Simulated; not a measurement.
# Charge state +2 of Cu_i (void) in ZnS (F-43m)

Aim: the structure, spin and electronic states of Cu_i (void) in ZnS (F-43m) with charge +2. The model is a cell of 54 host atoms with 1 Cu put in.

Calculated with an electronic-structure code; plane-wave PAW DFT, r2SCAN; relaxation and single points of a defect supercell at fixed charge in a uniform background.

### 1. The structure

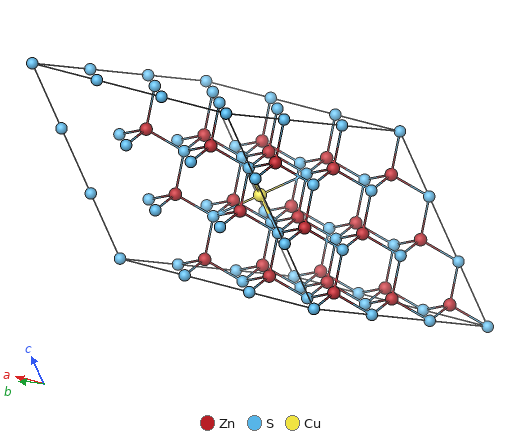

The cell as given, from a free direction (zinc red, sulfur blue, copper yellow). Bonds to atoms that aren't drawn are left out. Some periodic images of atoms are drawn too.

The cell holds 55 atoms: 27 Zn, 27 S and 1 Cu. Cell: a = 11.435 Å, b = 11.435 Å, c = 11.435 Å, α = 60.0°, β = 60.0°, γ = 60.0°. It derives from ZnS (space group F-43m). Nearest the centre at fractional (0.083, 0.750, 0.750): Cu55 at 0.00 Å, Zn17 at 2.33 Å, Zn13 at 2.33 Å, Zn5 at 2.33 Å, Zn35 at 2.33 Å, S52 at 2.70 Å, S48 at 2.70 Å, S54 at 2.70 Å. The cell carries charge +2.

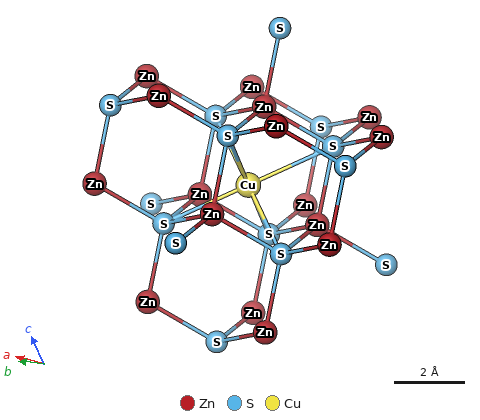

The atoms within 5 Å of the centre.

Screening for the image-charge correction: ε∞ = 6.09, ε0 = 9.21, computed on the host (DFPT, PBEsol, on the r2SCAN cell), and a cell off the functional's own equilibrium shifts the ionic part.

The cell's shortest repeat is 11.4 Å.

The total moment is held at 1 μB.

### 2. Relaxation, r2SCAN

Random displacements of about 0.05 Å break the site symmetry at the start, so that the relaxation can reach a distorted minimum if there is one. Forces are taken at one point at (¼, ¼, ¼). The cell holds 2 electrons fewer than the neutral one, with a uniform background that keeps it neutral on the whole. The electron count is odd, so at least one spin is unpaired; this run locks the moment at 1 μB.

Input file qp2_M1.relax/input.yaml:

```yaml
crystal:
  lattice:
    - [0.0, 8.08548368, 8.08548368]
    - [8.08548368, 0.0, 8.08548368]
    - [8.08548368, 8.08548368, 0.0]
  atoms:
    - { symbol: Zn, position: [0.0, 0.0, 0.0] }
    - { symbol: S, position: [0.25, 0.25, 0.25] }
    - { symbol: Zn, position: [0.0, 0.0, 0.33333333] }
    - { symbol: S, position: [0.25, 0.25, 0.58333333] }
    - { symbol: Zn, position: [0.0, 0.0, 0.66666667] }
    - { symbol: S, position: [0.25, 0.25, 0.91666667] }
    - { symbol: Zn, position: [0.0, 0.33333333, 0.0] }
    - { symbol: S, position: [0.25, 0.58333333, 0.25] }
    - { symbol: Zn, position: [0.0, 0.33333333, 0.33333333] }
    - { symbol: S, position: [0.25, 0.58333333, 0.58333333] }
    - { symbol: Zn, position: [0.0, 0.33333333, 0.66666667] }
    - { symbol: S, position: [0.25, 0.58333333, 0.91666667] }
    - { symbol: Zn, position: [0.0, 0.66666667, 0.0] }
    - { symbol: S, position: [0.25, 0.91666667, 0.25] }
    - { symbol: Zn, position: [0.0, 0.66666667, 0.33333333] }
    - { symbol: S, position: [0.25, 0.91666667, 0.58333333] }
    - { symbol: Zn, position: [0.0, 0.66666667, 0.66666667] }
    - { symbol: S, position: [0.25, 0.91666667, 0.91666667] }
    - { symbol: Zn, position: [0.33333333, 0.0, 0.0] }
    - { symbol: S, position: [0.58333333, 0.25, 0.25] }
    - { symbol: Zn, position: [0.33333333, 0.0, 0.33333333] }
    - { symbol: S, position: [0.58333333, 0.25, 0.58333333] }
    - { symbol: Zn, position: [0.33333333, 0.0, 0.66666667] }
    - { symbol: S, position: [0.58333333, 0.25, 0.91666667] }
    - { symbol: Zn, position: [0.33333333, 0.33333333, 0.0] }
    - { symbol: S, position: [0.58333333, 0.58333333, 0.25] }
    - { symbol: Zn, position: [0.33333333, 0.33333333, 0.33333333] }
    - { symbol: S, position: [0.58333333, 0.58333333, 0.58333333] }
    - { symbol: Zn, position: [0.33333333, 0.33333333, 0.66666667] }
    - { symbol: S, position: [0.58333333, 0.58333333, 0.91666667] }
    - { symbol: Zn, position: [0.33333333, 0.66666667, 0.0] }
    - { symbol: S, position: [0.58333333, 0.91666667, 0.25] }
    - { symbol: Zn, position: [0.33333333, 0.66666667, 0.33333333] }
    - { symbol: S, position: [0.58333333, 0.91666667, 0.58333333] }
    - { symbol: Zn, position: [0.33333333, 0.66666667, 0.66666667] }
    - { symbol: S, position: [0.58333333, 0.91666667, 0.91666667] }
    - { symbol: Zn, position: [0.66666667, 0.0, 0.0] }
    - { symbol: S, position: [0.91666667, 0.25, 0.25] }
    - { symbol: Zn, position: [0.66666667, 0.0, 0.33333333] }
    - { symbol: S, position: [0.91666667, 0.25, 0.58333333] }
    - { symbol: Zn, position: [0.66666667, 0.0, 0.66666667] }
    - { symbol: S, position: [0.91666667, 0.25, 0.91666667] }
    - { symbol: Zn, position: [0.66666667, 0.33333333, 0.0] }
    - { symbol: S, position: [0.91666667, 0.58333333, 0.25] }
    - { symbol: Zn, position: [0.66666667, 0.33333333, 0.33333333] }
    - { symbol: S, position: [0.91666667, 0.58333333, 0.58333333] }
    - { symbol: Zn, position: [0.66666667, 0.33333333, 0.66666667] }
    - { symbol: S, position: [0.91666667, 0.58333333, 0.91666667] }
    - { symbol: Zn, position: [0.66666667, 0.66666667, 0.0] }
    - { symbol: S, position: [0.91666667, 0.91666667, 0.25] }
    - { symbol: Zn, position: [0.66666667, 0.66666667, 0.33333333] }
    - { symbol: S, position: [0.91666667, 0.91666667, 0.58333333] }
    - { symbol: Zn, position: [0.66666667, 0.66666667, 0.66666667] }
    - { symbol: S, position: [0.91666667, 0.91666667, 0.91666667] }
    - { symbol: Cu, position: [0.083333, 0.75, 0.75] }
  host:
    repeats: [3, 3, 3]
    atoms:
      - { symbol: Zn, position: [0.0, 0.0, 0.0] }
      - { symbol: S, position: [0.75, 0.75, 0.75] }
total_charge: 2
basis:
  ecutwfc: 500
  xc_grid: 2
hamiltonian:
  xc: r2scan
  pseudopotentials: { kind: paw, paw: { folder: soft_1 } }
kpoints:
  mp_grid: { grid: [1, 1, 1], shift: [0.25, 0.25, 0.25] }
magnetization:
  spin_polarized: true
  initial_magnetization: 1
  spin_locking: { lock_magnetization: hard }
scf:
  occupations: { method: fixed }
  max_iter: 60
output:
  forces: true
  charged_corrections:
    epsilon: 6.09
    static_epsilon: 9.21
    defect_position: [0.083333, 0.75, 0.75]
relax:
  f_tol: 0.02
  max_steps: 80
  random_displacement: { amplitude: 0.05, seed: 9429 }
checkpoint:
  write: "../qp2_M1.relax.run"
  compress: false
  write_wavefunctions: true
  write_every: 100000
```

Run with:

```bash
dft run input.yaml --threads 4 --pin off --max-ram 15073MiB --backend cpu --events-out ev --progress --plain --runs-dir out
```

Numbers of over 12 decimals in the logs are rounded to 6 here.

Output:

```text
[... repeated set-up lines and file paths are left out, and long positions are rounded to six places ...]
Warning: This run holds its total moment fixed (magnetization.spin_locking.lock_magnetization: hard) and mixes its density by anderson or broyden (scf.mixing.algorithm, typed or taken by auto). [...]
Engine: dft, aarch64-unknown-linux-gnu
Pseudopotentials: kind: paw
Pseudopotential: Zn, paw, valence charge 12, recommended cutoff 500 eV (meta_gga), soft_1/Zn.paw
Pseudopotential: S, paw, valence charge 6, recommended cutoff 500 eV (meta_gga), soft_1/S.paw
Pseudopotential: Cu, paw, valence charge 19, recommended cutoff 500 eV (meta_gga), soft_1/Cu.paw
Functional definition: r2SCAN
  parameter k0 = 0.174
  parameter k1 = 0.065
  parameter a1 = 4.9479
  exchange = r2scan_x(k0 = k0, k1 = k1, a1 = a1)
  correlation = r2scan_c
Crystal: 55 atoms, lattice volume = 1057.178 Å³
Basis set: ecut = 500 eV, 26813 PW (Γ), exchange–correlation on 180×180×180 points (8 copies of the dense FFT grid, shifted against one another)
Bands: 307, of which v1, the nominal top of the filled ones, is band 252 counted from 1 (251 counted from 0)
Symmetry: 1 space group operations
k-points: 1
Non-local potential: Zn, projectors of the file, l = 0: 2, l = 1: 2, l = 2: 3, l = 3: 1
Non-local potential: S, projectors of the file, l = 0: 2, l = 1: 2, l = 2: 1
Non-local potential: Cu, projectors of the file, l = 0: 3, l = 1: 2, l = 2: 3, l = 3: 1
PAW form: soft (Blöchl's): semilocal exchange-correlation on the pseudo side does not see the compensation charge
PAW frozen core: Zn, regenerated for the run's functional (the file was generated under x = pbe(κ = 0.804, μ = 0.219515), c = pbe(β = 0.066725))
PAW frozen core: S, regenerated for the run's functional (the file was generated under x = pbe(κ = 0.804, μ = 0.219515), c = pbe(β = 0.066725))
PAW frozen core: Cu, regenerated for the run's functional (the file was generated under x = pbe(κ = 0.804, μ = 0.219515), c = pbe(β = 0.066725))
PAW one-centre angular grid: Zn, 590 points (default); XC on 160 Gauss nodes
PAW one-centre angular grid: S, 302 points (default); XC on 160 Gauss nodes
PAW one-centre angular grid: Cu, 590 points (default); XC on 160 Gauss nodes
Initial density: superposition of atomic densities (chi_scale 0.1, normalization cell, long waves kept (reshape's long-wave potential 0.03 eV rms))
Starting moments: Σ|m| = 1 μB on 55 of 55 sites
Initial wavefunctions: pseudopotential atomic-orbital guess
Functional: x = r2scan, c = r2scan; τ floored in thin density (d = 2e-4 eV/Å³)
SCF iter   1: F=—  HF=-120946.967791 eV  |F-HF|=—  |Δ(HF+E_count)|=         —  Δρ=4.27e-2 (↑3.40e-2 ↓4.27e-2)  dr2=3.56e1  dr2_τ=1.09e-1  dr2_m=9.78e-1  M=1.000 μB ∫|m|=1.043 μB  β_m=1.20  ethr=3.10e-3  ⟨swp⟩=5.0  Hψ=2254  notcnv=0  defer=98
preconditioner: auto → Resta (q_TF=auto, 2.411 Å⁻¹)  ε∞=5.4  [insulator: Δε(μ)=0.031 eV  Ē_g=12.101 eV  n_scr=258 (ndim 8)  ℏωp=25.4 eV  f_vac=0.000  ε∞_Penn≈5.4]
spin=Collinear: Resta preconditioning applied to the charge; magnetization (m = ρ↑ − ρ↓) channel mixes plain (no charge-response kernel on spin).
SCF iter   2: F=—  HF=-120941.677942 eV  |F-HF|=—  |Δ(HF+E_count)|=    5.29e0  Δρ=2.72e-2 (↑1.91e-2 ↓2.72e-2)  dr2=1.03e1  dr2_τ=2.64e-2  dr2_m=1.38e0  M=1.000 μB ∫|m|=1.088 μB  β_m=1.20  ethr=3.10e-3  ⟨swp⟩=2.5  Hψ=1184  notcnv=0  defer=107  κ⁻¹=1.0e0(r=1)
SCF iter   3: F=—  HF=-120941.590519 eV  |F-HF|=—  |Δ(HF+E_count)|=   8.74e-2  Δρ=1.22e-2 (↑1.22e-2 ↓1.20e-2)  dr2=4.22e0  dr2_τ=1.06e-2  dr2_m=2.11e-2  M=1.000 μB ∫|m|=1.200 μB  β_m=1.20  ethr=2.05e-3  ⟨swp⟩=2.5  Hψ=1184  notcnv=0  defer=104  κ⁻¹=1.0e-1(r=2)
SCF iter   4: F=—  HF=-120941.426808 eV  |F-HF|=—  |Δ(HF+E_count)|=   1.64e-1  Δρ=6.02e-3 (↑4.95e-3 ↓6.02e-3)  dr2=1.06e0  dr2_τ=3.16e-3  dr2_m=3.00e-2  M=1.000 μB ∫|m|=1.299 μB  β_m=1.20  ethr=8.40e-4  ⟨swp⟩=3.0  Hψ=1019  notcnv=0  defer=107  κ⁻¹=1.2e-2(r=3)
SCF iter   5: F=—  HF=-120941.519565 eV  |F-HF|=—  |Δ(HF+E_count)|=   9.28e-2  Δρ=2.75e-3 (↑2.75e-3 ↓2.61e-3)  dr2=2.59e-1  dr2_τ=7.51e-4  dr2_m=8.94e-4  M=1.000 μB ∫|m|=1.223 μB  β_m=1.20  ethr=2.10e-4  ⟨swp⟩=2.5  Hψ=1180  notcnv=0  defer=107  κ⁻¹=4.0e-3(r=4)
SCF iter   6: F=—  HF=-120941.615815 eV  |F-HF|=—  |Δ(HF+E_count)|=   9.62e-2  Δρ=2.53e-3 (↑1.68e-3 ↓2.53e-3)  dr2=7.67e-2  dr2_τ=4.30e-4  dr2_m=1.50e-2  M=1.000 μB ∫|m|=1.177 μB  β_m=1.20  ethr=5.15e-5  ⟨swp⟩=2.5  Hψ=1021  notcnv=0  defer=107  κ⁻¹=6.3e-4(r=5)
SCF iter   7: F=—  HF=-120941.623564 eV  |F-HF|=—  |Δ(HF+E_count)|=   7.75e-3  Δρ=7.14e-4 (↑7.07e-4 ↓7.14e-4)  dr2=1.27e-2  dr2_τ=5.18e-5  dr2_m=7.25e-5  M=1.000 μB ∫|m|=1.191 μB  β_m=1.20  ethr=1.53e-5  ⟨swp⟩=2.5  Hψ=1022  notcnv=0  defer=107  κ⁻¹=1.7e-4(r=6)
SCF iter   8: F=—  HF=-120941.617430 eV  |F-HF|=—  |Δ(HF+E_count)|=   6.13e-3  Δρ=3.27e-4 (↑2.68e-4 ↓3.27e-4)  dr2=2.01e-3  dr2_τ=1.14e-5  dr2_m=1.05e-4  M=1.000 μB ∫|m|=1.200 μB  β_m=1.20  ethr=2.52e-6  ⟨swp⟩=3.0  Hψ=1020  notcnv=0  defer=107  κ⁻¹=2.2e-5(r=7)
SCF iter   9: F=—  HF=-120941.620695 eV  |F-HF|=—  |Δ(HF+E_count)|=   3.27e-3  Δρ=2.73e-4 (↑2.00e-4 ↓2.73e-4)  dr2=1.46e-3  dr2_τ=5.47e-6  dr2_m=6.71e-5  M=1.000 μB ∫|m|=1.201 μB  β_m=1.20  ethr=3.99e-7  ⟨swp⟩=2.0  Hψ=1108  notcnv=0  defer=107  κ⁻¹=4.0e-6(r=8)
SCF iter  10: F=—  HF=-120941.621670 eV  |F-HF|=—  |Δ(HF+E_count)|=   9.75e-4  Δρ=2.34e-4 (↑1.65e-4 ↓2.34e-4)  dr2=1.19e-3  dr2_τ=3.24e-6  dr2_m=2.71e-5  M=1.000 μB ∫|m|=1.202 μB  β_m=1.20  ethr=2.91e-7  ⟨swp⟩=2.0  Hψ=999  notcnv=0  defer=107  κ⁻¹=4.8e-6(r=8)
SCF iter  11: F=—  HF=-120941.622431 eV  |F-HF|=—  |Δ(HF+E_count)|=   7.61e-4  Δρ=7.73e-5 (↑7.73e-5 ↓7.25e-5)  dr2=1.15e-4  dr2_τ=8.00e-7  dr2_m=1.96e-5  M=1.000 μB ∫|m|=1.202 μB  β_m=1.20  ethr=2.37e-7  ⟨swp⟩=2.0  Hψ=1002  notcnv=0  defer=107  κ⁻¹=5.6e-6(r=8)
SCF iter  12: F=—  HF=-120941.622601 eV  |F-HF|=—  |Δ(HF+E_count)|=   1.70e-4  Δρ=9.31e-5 (↑3.76e-5 ↓9.31e-5)  dr2=9.32e-5  dr2_τ=5.82e-7  dr2_m=2.08e-5  M=1.000 μB ∫|m|=1.203 μB  β_m=1.20  ethr=2.29e-8  ⟨swp⟩=2.0  Hψ=1016  notcnv=0  defer=107  κ⁻¹=1.5e-5(r=8)
SCF iter  13: F=—  HF=-120941.622643 eV  |F-HF|=—  |Δ(HF+E_count)|=   4.21e-5  Δρ=7.07e-5 (↑3.47e-5 ↓7.07e-5)  dr2=7.87e-5  dr2_τ=2.79e-7  dr2_m=8.89e-6  M=1.000 μB ∫|m|=1.203 μB  β_m=1.20  ethr=1.85e-8  ⟨swp⟩=2.0  Hψ=1003  notcnv=0  defer=107  κ⁻¹=1.4e-5(r=8)
SCF iter  14: F=—  HF=-120941.622656 eV  |F-HF|=—  |Δ(HF+E_count)|=   1.37e-5  Δρ=5.45e-5 (↑2.57e-5 ↓5.45e-5)  dr2=5.45e-5  dr2_τ=1.59e-7  dr2_m=5.24e-6  M=1.000 μB ∫|m|=1.202 μB  β_m=1.20  ethr=1.56e-8  ⟨swp⟩=1.5  Hψ=739  notcnv=0  defer=107  κ⁻¹=3.7e-5(r=8)
[...]
SCF iter   8: F=—  HF=-120942.792193 eV  |F-HF|=—  |Δ(HF+E_count)|=   1.81e-6  Δρ=1.00e-5 (↑6.48e-6 ↓1.00e-5)  dr2=2.58e-6  dr2_τ=1.18e-8  dr2_m=6.44e-8  M=1.000 μB ∫|m|=1.182 μB  β_m=1.20  ethr=1.34e-9  ⟨swp⟩=2.0  Hψ=1019  notcnv=0  defer=98  κ⁻¹=3.4e-6(r=7)
SCF iter   9: F=—  HF=-120942.792193 eV  |F-HF|=—  |Δ(HF+E_count)|=   1.87e-7  Δρ=3.56e-6 (↑3.56e-6 ↓2.81e-6)  dr2=4.06e-7  dr2_τ=1.57e-9  dr2_m=9.17e-9  M=1.000 μB ∫|m|=1.182 μB  β_m=1.20  ethr=5.13e-10  ⟨swp⟩=2.5  Hψ=896  notcnv=0  defer=98  κ⁻¹=3.0e-6(r=8)
SCF iter  10: F=—  HF=-120942.792193 eV  |F-HF|=—  |Δ(HF+E_count)|=   1.19e-7  Δρ=3.46e-6 (↑1.35e-6 ↓3.46e-6)  dr2=1.54e-7  dr2_τ=6.32e-10  dr2_m=2.14e-8  M=1.000 μB ∫|m|=1.182 μB  β_m=1.20  ethr=8.08e-11  ⟨swp⟩=2.0  Hψ=1017  notcnv=0  defer=98  κ⁻¹=3.0e-6(r=8)
SCF iter  11: F=—  HF=-120942.792193 eV  |F-HF|=—  |Δ(HF+E_count)|=   2.98e-8  Δρ=2.67e-6 (↑9.09e-7 ↓2.67e-6)  dr2=9.45e-8  dr2_τ=2.68e-10  dr2_m=1.10e-8  M=1.000 μB ∫|m|=1.182 μB  β_m=1.20  ethr=1.99e-11  ⟨swp⟩=4.0  Hψ=1674  notcnv=0  κ⁻¹=4.0e-6(r=8)
SCF iter  12: F=—  HF=-120942.792193 eV  |F-HF|=—  |Δ(HF+E_count)|=   1.28e-8  Δρ=1.75e-6 (↑7.05e-7 ↓1.75e-6)  dr2=4.38e-8  dr2_τ=1.24e-10  dr2_m=4.34e-9  M=1.000 μB ∫|m|=1.182 μB  β_m=1.20  ethr=1.88e-11  ⟨swp⟩=3.0  Hψ=1628  notcnv=0  κ⁻¹=2.9e-6(r=8)
SCF iter  13: F=—  HF=-120942.792193 eV  |F-HF|=—  |Δ(HF+E_count)|=   1.22e-8  Δρ=6.02e-7 (↑3.77e-7 ↓6.02e-7)  dr2=7.45e-9  dr2_τ=2.62e-11  dr2_m=5.09e-10  M=1.000 μB ∫|m|=1.182 μB  β_m=1.20  ethr=8.71e-12  ⟨swp⟩=3.0  Hψ=1624  notcnv=0  κ⁻¹=9.2e-6(r=8)
SCF iter  14: F=-120942.792193 eV  HF=-120942.792193 eV  |F-HF|=4.66e-10  |Δ(HF+E_count)|=   3.33e-9  Δρ=4.34e-7 (↑1.72e-7 ↓4.34e-7)  dr2=2.22e-9  dr2_τ=1.19e-11  dr2_m=3.95e-10  M=1.000 μB ∫|m|=1.182 μB  ethr=1.48e-12  ⟨swp⟩=2.5  Hψ=1372  notcnv=0
SCF 7 converged in 14 iterations: F = -120942.792193 eV  dr2 = 2.22e-9
relax step   7: F+E_penalty+E_count = -120942.79219321 eV  Δ(F+E_penalty+E_count) = -4.086e-4 eV  max|allowed force component| = 1.875e-2 eV/Å  Δτ_max = 0.0118 Å  (14 SCF iters, accepted)
NSCF: frozen V_eff on 1 k-points
the band table was solved once a step of the walk had ended and its energy, with any forces and stress, was formed, with the checks that follow a solve (2690 applications of the Hamiltonian). They found nothing against the state; [...]
iter 1 solved again at ethr=1.00e-12 eV; its pass at ethr=3.10e-3 eV (dr2=2.21e-9 eV) is discarded
SCF iter   1: F=—  HF=-120942.792193 eV  |F-HF|=—  |Δ(HF+E_count)|=         —  Δρ=4.32e-7 (↑1.71e-7 ↓4.32e-7)  dr2=2.23e-9  dr2_τ=1.21e-11  dr2_m=3.90e-10  M=1.000 μB ∫|m|=1.182 μB  β_m=1.20  ethr=1.00e-12  ⟨swp⟩=2.0  Hψ=2215  notcnv=0
SCF iter   2: F=-120942.792193 eV  HF=-120942.792193 eV  |F-HF|=4.51e-10  |Δ(HF+E_count)|=   1.08e-9  Δρ=4.80e-7 (↑1.86e-7 ↓4.80e-7)  dr2=2.59e-9  dr2_τ=8.78e-12  dr2_m=3.76e-10  M=1.000 μB ∫|m|=1.182 μB  ethr=1.00e-12  ⟨swp⟩=2.0  Hψ=1125  notcnv=0
SCF 8 converged in 2 iterations: F = -120942.792193 eV  dr2 = 2.59e-9
NSCF: frozen V_eff on 1 k-points
the band table was solved once a step of the walk had ended and its energy, with any forces and stress, was formed, with the checks that follow a solve (1848 applications of the Hamiltonian). They found nothing against the state; [...]
SCF converged after 2 iterations
Stability not checked: this state was not tested for a lower state beside it, because the mixer in use, unlike msr1, does not test its closes by its own steps (another_mixer; see scf.mixing.algorithm and scf.lower_state_search)
Magnetization: 1.0000 μB (252.0000 up, 251.0000 down)
Absolute magnetization: 1.1851 μB (∫|ρ↑−ρ↓|, with the PAW one-centre terms)
Spin contamination: 0.0008 ħ² per cell (⟨S²⟩ above its minimum at these occupations)
Per-site moments (μB) at R_I (Å): [(0.00594145, 0.960179), (0.016165, 0.957340), (0.00308063, 0.958568), [... 52 left out ...]
Free energy (F): -120942.792193 eV
Harris-Foulkes:  -120942.792193 eV  (|F-HF|=4.51e-10)
Internal energy: -120942.792193 eV  (E = F + TS)
E sigma→0 (E₀):  -120942.792193 eV
Fermi energy:    5.776259 (↑ 5.758562, ↓ 5.776259) eV
--- Per-component energies (eV) ---
  E_band       = -515.358268
  E_kinetic    = 7042.239397
  E_local      = -68544.608747  (includes V_loc(G=0)·N_el)
  E_nonlocal   = 24139.991818
  E_hartree    = 26680.001373
  E_xc         = -4200.600193
  E_vxc        = -3856.777252  (∫ρ·V_xc dr)
  E_paw        = -70234.236676  (= ΣΔE_a)
  E_vpaw       = -12843.998615  (= ΣTr[D̂ρ^β])
  E_aug_tail   = 0.002314  (compensation charges beyond the density's cutoff)
  E_vtau       = 187.787780  (kinetic-family band-sum trace: ∫τ·v_τ [+ j·A + Jᵃ·Aᵃ] dr)
  E_ewald      = -35817.386016
  E_core_change = -8.195463  (= ΣΔE_core)
  E_smearing   = -0.000000  (= −TS)
  E_closure    = -0.000000  (closes the sum)
  E_deformation_potential = 24.328897  (in the stress; not in F)
  Σ components = -120942.792193   (vs F -120942.792193, Δ=0.00e0)
--- Forces (eV/Å), atoms counted from 1 ---
  atom   1  Zn    -0.00161707     0.00037657    -0.00297569
  atom   2  S      0.00123494    -0.00178947     0.00319978
  [... 2 atoms left out ...]
  atom   5  Zn    -0.00401771    -0.00395636    -0.00159441
  [... 4 atoms left out ...]
  atom  10  S     -0.00198305    -0.00723384     0.00232770
  [... 2 atoms left out ...]
  atom  13  Zn    -0.00289565     0.00318265     0.00372366
  [... 2 atoms left out ...]
  atom  16  S     -0.00352630    -0.00666322    -0.00289275
  atom  17  Zn     0.00478327    -0.00319849     0.00306456
  [... 17 atoms left out ...]
  atom  35  Zn     0.00154053     0.00507985    -0.00520360
  [... 12 atoms left out ...]
  atom  48  S     -0.00266507     0.00578111     0.00077859
  [... 3 atoms left out ...]
  atom  52  S     -0.00911063     0.00837956     0.00989766
  [... 1 atom left out ...]
  atom  54  S      0.01874870    -0.00144659    -0.00130360
  atom  55  Cu    -0.00213321     0.00319447    -0.00079245
  max |Σ_I F_I| component: 6.14e-4 eV/Å
--- Charged-cell corrections in eV (Makov–Payne, q = +2.000 e, ε = 9.210) ---
  F (periodic)     = -120942.792193  (uncorrected; the corrections below are reported, never added to it)
  E_corr1          = +0.886569  (monopole, q²α_M/2εL)
  F Makov-Payne    = -120941.905624  (F + E_corr1; no measured alignment; for a localised charge, not one spread in a band: unchecked)
  no potential alignment in this run, which stands beside a crystal: run the host's input off dft write-host-input, and read the two finished runs by dft place-levels (neither reads a slab, a wire or a sheet, whose cell leaves a vacuum)
--- Band table (eV) ---
  k-point 0 ↑: bands = ["-109.5295", "-65.5162", "-65.4205", "-65.2525", [... 299 left out ...] "13.0423", "13.0608", "13.0713", "13.1529"]
  k-point 0 ↓: bands = ["-109.3415", "-65.2429", "-65.2181", "-65.1742", [... 299 left out ...] "13.0515", "13.0714", "13.0863", "13.1625"]
--- Relaxed structure (7 steps of the walk, 7 accepted, 0 SCFs on fresh bases) ---
  F+E_penalty+E_count = -120942.79219321 eV   max|allowed force component| = 1.875e-2 eV/Å
  atoms:
    - { symbol: Zn, position: [0.001991, -7.202333558685892e-5, -0.002246] }
    - { symbol: S, position: [0.251343, 0.249544, 0.251506] }
    [... 2 atoms left out ...]
    - { symbol: Zn, position: [-0.007499, 0.017682, 0.657514] }
    [... 4 atoms left out ...]
    - { symbol: S, position: [0.246190, 0.588374, 0.587966] }
    [... 2 atoms left out ...]
    - { symbol: Zn, position: [-0.003486, 0.658117, 0.018018] }
    [... 2 atoms left out ...]
    - { symbol: S, position: [0.248471, 0.914706, 0.586345] }
    - { symbol: Zn, position: [-0.009185, 0.664880, 0.660247] }
    [... 17 atoms left out ...]
    - { symbol: Zn, position: [0.353127, 0.660185, 0.663235] }
    [... 12 atoms left out ...]
    - { symbol: S, position: [0.918595, 0.586233, 0.914561] }
    [... 3 atoms left out ...]
    - { symbol: S, position: [0.914733, 0.918218, 0.582072] }
    [... 1 atom left out ...]
    - { symbol: S, position: [0.921263, 0.912830, 0.912874] }
    - { symbol: Cu, position: [0.086720, 0.749168, 0.750025] }
```

The job ended after 13 min (4 threads of Arm Neoverse V1, shared host; peak memory 5.1 GiB; 52 min of CPU time).

(Part 1 of 2 ends here.)

[Logs are printed without paths, hosts, clocks, repeated set-up lines and the standing remarks that a program may print on its own settings, such as how far it seeks lower states.]

[Hosts, paths, dates, database ids (printed as entryN), source tags and the programs' standing remarks are cut or masked in the printed files.]

[A defect's name tells the site on which it was built; relaxed atoms can leave that site.]

[For some hosts the program warned that the k-mesh of the response run may be too coarse for force constants and the static dielectric constant; such warnings are not shown here.]
